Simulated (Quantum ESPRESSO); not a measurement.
# Energy along a hop: Li_i in LiTaF₆

A Li interstitial in LiTaF₆ (R3̄), in a supercell of 64 atoms with charge +1. A path for a Li atom between two relaxed sites was found by the nudged elastic band method with three images, the highest of which climbs to the saddle (PBEsol, Quantum ESPRESSO). Points are images; the line only guides the eye.

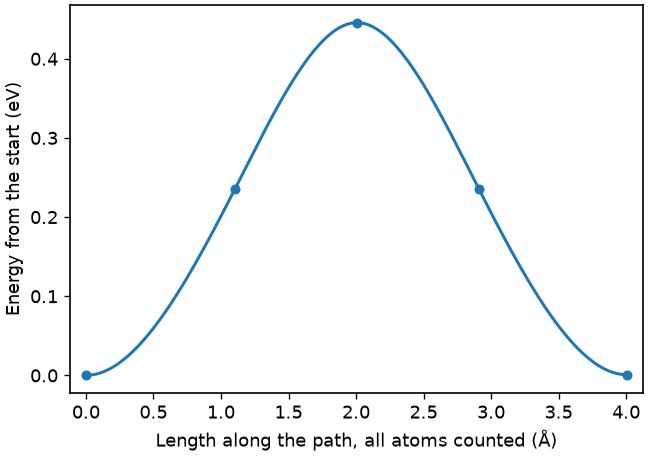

The barrier is 0.45 eV, the same both ways to within 0.01 eV. With an assumed attempt frequency of 10¹³ per second, that means about 3.2 × 10⁸ hops per second at 500 K. Charged cells stand in a uniform background. Whether LiTaF₆ takes this structure at room conditions isn't tested here.

Unless a measurement is named, the values are calculated.

Run time: 79 min on 4 MPI ranks of Arm Neoverse V2, shared host (Quantum ESPRESSO's neb.x, nudged elastic band, PBEsol, Li9Ta8F48, 65 atoms, charge +1, cutoff 544.2 eV).

[This study's Quantum ESPRESSO runs used version 7.5.]
